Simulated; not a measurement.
# F on the C site in SiC: how the atoms around it move

F on the C site in SiC, a crystal with space group P6₃mc: charge state +2, in a supercell of 108 atoms whose total spin moment was set to 1 μB. The atoms were relaxed with r²SCAN.

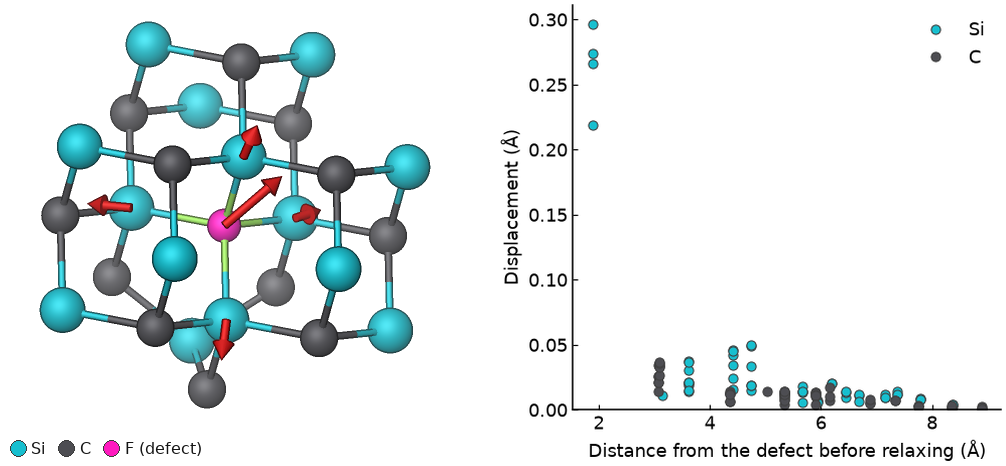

Left: the surroundings of the defect before relaxing, with arrows 3 times as long as the displacements. Right: how far each other atom moves.

The nearest neighbours of the F atom are four Si. Some of them move toward it and others away: Si from 1.89 Å to 1.81–2.48 Å. F itself leaves the site's centre by 0.47 Å. The largest displacement of another atom is 0.30 Å; beyond 4.6 Å, half the shortest distance between a defect and its periodic image, no atom moves by more than 0.05 Å.

Measured cost: 16 min on 4 threads of Arm Neoverse V1, shared host (relaxation of atoms, r2SCAN, spin-polarised, Si54C53F, 108 atoms, charge +2, k-mesh 1×1×1, cutoff 500 eV).
